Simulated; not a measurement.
# Angle-resolved view of monolayer NbSeS, part 3 of 4

Aim: the bands that angle-resolved photoemission would see on monolayer NbSeS, and the vacuum level.

DFT, LDA, plane-wave PAW, default files, scalar-relativistic.

So far. Step 2 (The crystal that the slab is cut from): At the Fermi level the DOS is 6.22 states/eV a cell, and on the broadened curves Nb 4d holds 71 % of the total there.

## Step 4: Bands by layer

The main run: bands along the zone's path, the projected DOS and the planar potential.

File input.yaml:

```yaml
crystal:
  lattice:
    - [3.436157011, -3.0e-10, 0.0]
    - [-1.7180785053, 2.9757992631, 0.0]
    - [0.0, 0.0, 18.228784532]
  atoms:
    - { symbol: S, position: [0.6666666667, 0.3333333333, 0.5855114646] }
    - { symbol: Nb, position: [0.0, 0.0, 0.5062848359], spin: -0.6 }
    - { symbol: Se, position: [0.6666666667, 0.3333333333, 0.4139948715] }
magnetization:
  spin_polarized: true
kpoints:
  mp_grid: { grid: [12, 12, 1] }
scf:
  occupations: { method: fermi_dirac, width: 0.05 }
  n_extra_bands: 8
hamiltonian:
  xc: lda
  pseudopotentials: { kind: paw }
output:
  forces: true
  write_potential: true
  volumetric_format: []
  efg: { contact_densities: true }
  dos:
    projected: true
    de: 0.05
    e_range: [-30, 12]
    method: { smearing: { sigma: 0.15, scheme: gaussian } }
  eigenstates:
    kpoints:
      - [0.33333333, 0.33333333, 0.0]
      - [0.31666667, 0.31666667, 0.0]
      - [0.3, 0.3, 0.0]
      - [0.28333333, 0.28333333, 0.0]
      - [0.26666667, 0.26666667, 0.0]
      - [0.25, 0.25, 0.0]
      # [... 40 more points ...]
      - [0.36666667, 0.26666667, 0.0]
      - [0.35, 0.3, 0.0]
    e_range: [-8.0, 4.0]
    unfold:
      supercell_matrix: [[1, 0, 0], [0, 1, 0], [0, 0, 1]]
      layers:
        axis: 3
        edges: [0.192004, 0.435026, 0.458614, 0.541386, 0.564974, 0.807996]
efield:
  axis: 3
  dipole_correction: true
```

Run with:

```console
$ dft run input.yaml --threads 2 --pin off --max-ram 4096MiB --backend cpu --events-out ev --progress --plain --runs-dir out
```

Numbers of over 12 decimals in the logs are rounded to 6 here.

The log of the run:

```text
[...]
Crystal: 3 atoms, lattice volume = 186.395 Å³
Basis set: ecut = 420 eV, 3589 PW (Γ)
Bands: 26, of which v1, the nominal top of the filled ones, is band 18 counted from 1 (17 counted from 0)
Symmetry: 6 space group operations
k-points: 19 of 144 (time reversal used)
[...]
Starting moments: Σ|m| = 0.6 μB on 1 of 3 sites
[...]
SCF iter   1: F=—  HF=-10699.046534 eV  |F-HF|=—  |Δ(HF+E_count)|=         —  Δρ=2.10e-2 (↑1.57e-2 ↓2.10e-2)  dr2=3.68e0  dr2_m=3.27e-2  M=-0.188 μB ∫|m|=0.194 μB  β_m=0.44  ethr=3.10e-3  p=0.000 e·Å  D=2.73e-6 V/Å  ΔV_dip=-0.00 eV  dr2_dipole=3.25e-3  V_vac-E_F(+/−)=6.83/6.83 eV  ⟨swp⟩=9.7  Hψ=5806  notcnv=0  defer=2
[...]
SCF iter  13: F=-10698.197136 eV  HF=-10698.197136 eV  |F-HF|=4.73e-11  |Δ(HF+E_count)|=   1.29e-9  Δρ=1.03e-7 (↑1.03e-7 ↓9.79e-8)  dr2=1.61e-10  dr2_m=2.20e-12  M=-0.000 μB ∫|m|=0.000 μB  ethr=1.00e-12  p=-0.005 e·Å  D=-4.98e-3 V/Å  ΔV_dip=0.09 eV  dr2_dipole=1.61e-11  V_vac-E_F(+/−)=6.10/6.01 eV  ⟨swp⟩=14.6  Hψ=7529  notcnv=0
SCF 1 converged in 13 iterations: F = -10698.197136 eV  dr2 = 1.61e-10
[...]
efield: sawtooth ramp at fractional position 0.9498 (kept from the solve that this one continues, or follows in the run), width 0.1000; the density the first Hamiltonian is built on has a dipole p = -0.005 e·Å; the dipole correction subtracts the counter field D = -4.98e-3 V/Å, which shifts the + side's vacuum level by +0.09 eV against the − side's; the planar-averaged density in the ramp window peaks in size at 1.1e-5 e/Å³
SCF converged after 13 iterations
Magnetization: -0.0000 μB (17.5000 up, 17.5000 down)
Absolute magnetization: 0.0000 μB (∫|ρ↑−ρ↓|, with the PAW one-centre terms)
[...]
Per-site moments (μB) at R_I (Å): [(-9.7224394349296e-7, 1.012219), (-5.888881794589474e-6, 1.012219), (-1.9298717400622588e-7, 1.072974)]
Free energy (F): -10698.197136 eV
[...]
Internal energy: -10698.170641 eV  (E = F + TS)
E sigma→0 (E₀):  -10698.183888 eV
Entropy (-TS):   -0.026495 eV (-8.832 meV/atom)
Fermi energy:    -0.788259 eV
Dipole field:    D = -0.004985 V/Å  (p = -0.005135 e·Å, saw-weighted, corrected)
Work function:   Φ+ = 6.0985 eV   Φ− = 6.0076 eV
[...]
--- Forces (eV/Å), atoms counted from 1 ---
  atom   1  S     -0.00000000     0.00000000     0.09034023
  atom   2  Nb    -0.00000000     0.00000000     0.00840666
  atom   3  Se    -0.00000000     0.00000000    -0.09793820
  max |Σ_I F_I| component: 8.09e-4 eV/Å
[...]
atom   1  S  V_zz =    -3.737497   η = 0.0000   by run symmetry: allowed
            electrostatic potential = -1625.297149 V   contact ρ = 19605.694888 e/Å³   contact ρ_s (e/Å³): all electrons -0.000001, valence -0.000002
  atom   2  Nb V_zz =    -7.091597   η = 0.0000   by run symmetry: allowed
[...]
atom   3  Se V_zz =   -12.427410   η = 0.0000   by run symmetry: allowed
[...]
--- Band table (eV; the first three rows and the last of 38) ---
  k-point 0 ↑: bands = [... 14 lower, -2.0057, -1.8311, -1.8311, 0.2619, 2.1514, 2.1514, 2.5030, 2.5030, ... 4 higher]
  k-point 1 ↑: bands = [... 14 lower, -2.3807, -1.9419, -1.6093, 0.1539, 1.9843, 2.3085, 2.3283, 2.4261, ... 4 higher]
  k-point 2 ↑: bands = [... 14 lower, -2.9626, -2.1445, -1.5502, -0.2104, 1.7730, 2.1588, 2.2490, 2.7730, ... 4 higher]
  k-point 18 ↓: bands = [... 14 lower, -4.0291, -3.1873, -2.2132, -0.3450, 0.9622, 3.0041, 3.1074, 4.0228, ... 4 higher]
```

The job ended after 16 s (2 threads of Intel Xeon 6975P-C (Granite Rapids), shared host; peak memory 0.63 GiB).

This step gave:

- free energy: -10698.1971 eV
- energy at zero smearing: -10698.1839 eV
- share of occupied states in no projected shell: 0.0101 of the occupied states in the window
- DOS at the Fermi level: 3.120 states/eV/cell

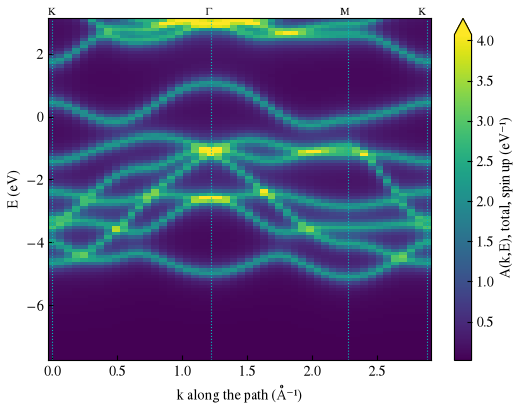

A(k,E), total, spin up over k along the path and E. Zero: Fermi level.

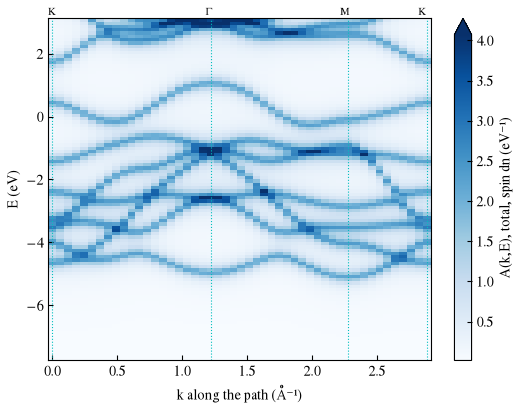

A(k,E), total, spin dn over k along the path and E. Zero: Fermi level.

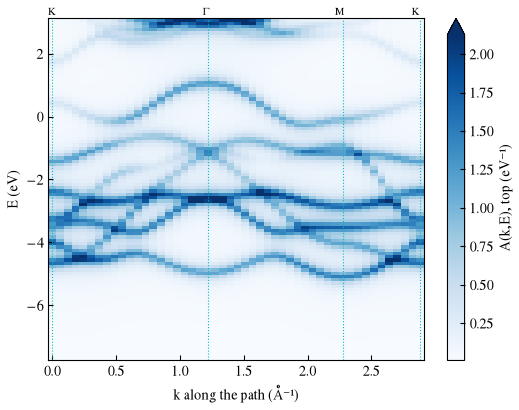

A(k,E), top over k along the path and E. Zero: Fermi level.

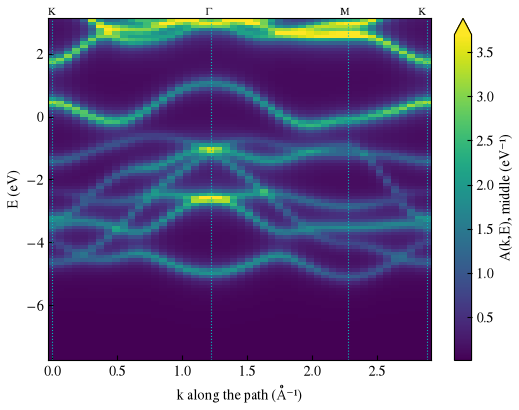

A(k,E), middle over k along the path and E. Zero: Fermi level.

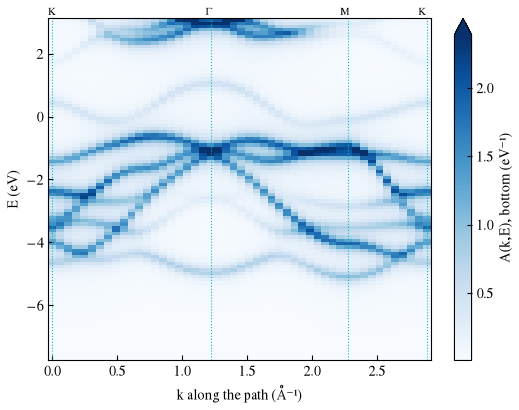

A(k,E), bottom over k along the path and E. Zero: Fermi level.

Peaks of A(k,E) at the labelled points: for each region the eleven nearest the zero at most, each over 6 % of that point's highest, and the highest may be left out; weight and spread sum the levels within three half widths or 0.3 eV, so near peaks share levels. Peaks of the spectral function, the first 40 of 88 rows:

```csv
point,weight on,E (eV),A (1/eV),weight near the peak,rms spread of levels (eV)
K,total,-4.64,4.623,2,0
K,total,-4,5.063,2,0
K,total,-3.5,5.776,4,0.139
K,total,-3.26,5.624,4,0.139
K,total,-2.4,4.626,2,0
K,total,-1.42,4.454,2,0
K,total,0.44,4.374,2,0
K,total,1.76,4.353,2,0
K,top,-4.64,1.658,0.724,0
K,top,-4,1.818,0.753,0
K,top,-3.5,1.351,0.999,0.137
K,top,-3.26,1.595,0.999,0.137
K,top,-2.4,1.624,0.717,0
K,top,-1.42,1.178,0.527,0
K,top,0.44,0.34,0.149,0
K,top,1.76,0.332,0.148,0
K,middle,-4.64,1.075,0.472,0
K,middle,-3.98,0.725,0.237,0
K,middle,-3.48,1.51,1.278,0.135
K,middle,-3.26,1.975,1.278,0.135
K,middle,-2.4,0.406,0.134,0
K,middle,-1.42,1.234,0.555,0
K,middle,0.44,3.207,1.483,0
K,middle,1.76,3.02,1.395,0
K,bottom,-4.64,0.775,0.313,0
K,bottom,-4,1.419,0.563,0
K,bottom,-3.52,1.88,1.134,0.134
K,bottom,-3.28,1.372,1.134,0.134
K,bottom,-2.4,1.847,0.824,0
K,bottom,-1.42,1.286,0.576,0
K,bottom,0.44,0.442,0.197,0
K,bottom,1.76,0.165,0.068,0
Γ,total,-4.96,4.306,2,0
Γ,total,-2.6,8.636,4,0
Γ,total,-1.06,10.53,6,0.082
Γ,total,1.06,4.396,2,0
Γ,total,2.94,9.849,8,0.176
Γ,top,-4.96,1.181,0.549,0
Γ,top,-2.6,2.651,1.238,0
Γ,top,-1.12,1.463,0.898,0.087
```

The DOS has structure finer than the step of the table below, so its rows give means over 2 eV, whole bins alone (the curve runs from -15.4 to 6.38 eV). Peaks (eV: height): total -12.0: 4.88, -3.5: 4.98, -2.7: 5.15, 2.6: 5.73; Nb 4d -2.6: 1.54, -0.1: 2.53, 2.6: 3.89, 4.6: 1.71; S 3p -4.5: 1.55, -3.5: 2.02, -2.7: 2.43, -1.1: 1.20; Se 4p -3.5: 1.24, -2.7: 1.07, -1.1: 2.15, 2.6: 1.15; Se 4s -11.9: 1.96.

* holds the states left over by the projection beside any projected weight of its own. Table of DOS by E, zero at the Fermi level; means over each step; 7 of 8 lines; values in states/eV/cell:

```csv
E (eV),total,Nb 4d,S 3p,Se 4p,Se 4s,S 3s,Nb 5s
-14,0.216,0.00245,0.00217,0.00276,0.0856,0.0534,0.0686
-12,1.78,0.189,0.0126,0.0165,0.739,0.730,0.0764
-10,0,0,0,0,0,0,0
-8,0,0,0,0,0,0,0
-6,0.0819,0.0170,0.0317,0.0212,0.00141,0.00130,0.00790
-4,2.64,0.699,0.968,0.725,0.0485,0.0517,0.107
-2,2.76,0.735,0.906,1.03,0.0159,0.0172,0.00943
0,1.50,0.762,0.312,0.359,0.0109,0.00655,0.0101
2,1.71,1.15,0.146,0.312,0.0141,0.00877,0.0229
4,2.32,1.24,0.452,0.376,0.0336,0.0608,0.0181
```

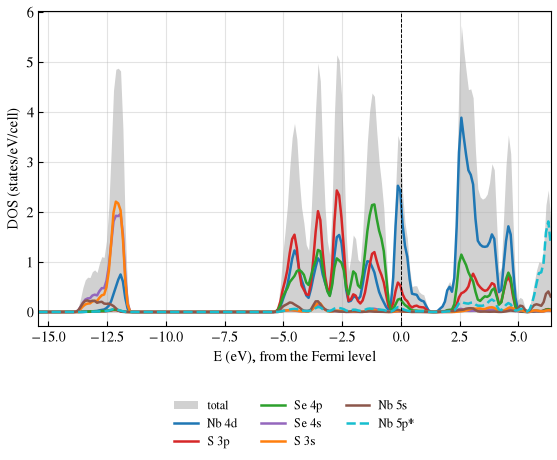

DOS against E.

This run's widths, added to any smearing of the DOS itself: Gaussian 0.45 eV, Lorentzian 0.1 eV plus 0.05 an eV of depth. Table of intensity by binding energy, zero at the Fermi level; values in % of the maximum within 13 eV:

```csv
binding energy (eV),40.8 eV,1486.7 eV,5950 eV
0,79.0,29.4,7.07
2,45.2,34.9,13.5
4,61.8,45.1,18.8
6,3.56,2.76,1.42
8,1.34,1.63,1.35
10,2.81,4.55,4.45
12,57.1,97.4,97.1
14,4.63,9.82,10.5
```

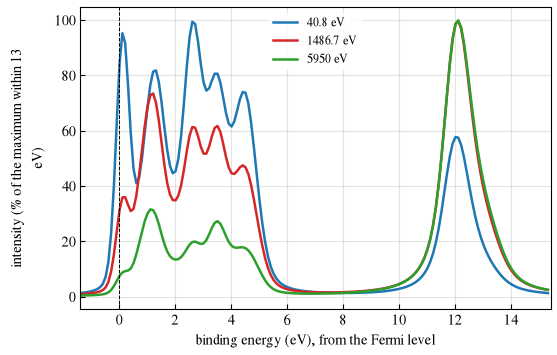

Intensity, plotted against binding energy.

Maxima picked by a test of local sharpness, so broad peaks and shoulders can be missing; peaks within 0.45 eV of a curve's cut are left out. Valence peaks, by row:

```csv
photon energy (eV),binding energy (eV),height (% of the maximum within 13 eV),main shell,its share (%)
40.8,12.05,57.99,S 3s,56.84
40.8,4.45,74.37,Nb 4d,81.18
40.8,3.45,81,Nb 4d,74.87
40.8,2.65,100,Nb 4d,80.47
40.8,1.3,82.27,Nb 4d,76.12
40.8,0.15,96.22,Nb 4d,95.09
1487,12.1,100,S 3s,49.59
1487,4.45,47.5,Nb 4d,36.92
1487,3.5,61.92,Se 4p,36.68
1487,2.65,61.7,Nb 4d,37.89
1487,1.2,73.8,Se 4p,59.83
1487,0.2,36.47,Nb 4d,71.21
5950,12.1,100,Se 4s,61.55
5950,3.5,27.35,Se 4p,44.15
5950,2.7,19.98,Se 4p,56.54
5950,1.15,31.71,Se 4p,74.47
```

From the Fermi level. The planar mean, electrostatic potential by z:

```csv
z (Å),"planar mean, electrostatic potential (eV)"
0,6.05
1,6.01
2,6.01
3,6.01
4,6.01
5,5.98
6,5.51
7,-1.64
8,-4.20
9,-14.5
10,-7.18
11,-4.24
12,5.41
13,6.07
14,6.10
15,6.10
16,6.10
17,6.10
18,6.06
```

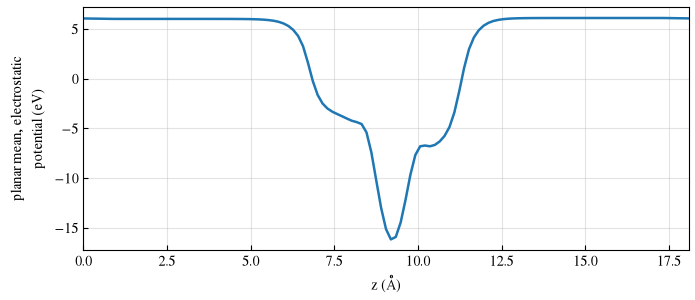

Planar mean, electrostatic potential, plotted against z.

(Part 3 of 4 ends here.)

[Logs are printed without paths, hosts, clocks, repeated set-up lines and the standing remarks that a program may print on its own settings, such as how far it seeks lower states.]

[Hosts, paths, dates, database ids (printed as entryN), source tags and the programs' standing remarks are cut or masked in the printed files.]

[Maps of the electrostatic potential energy from the program leave out the sawtooth potential of an applied field or a dipole correction, so their vacuum need not be flat; work functions include it.]
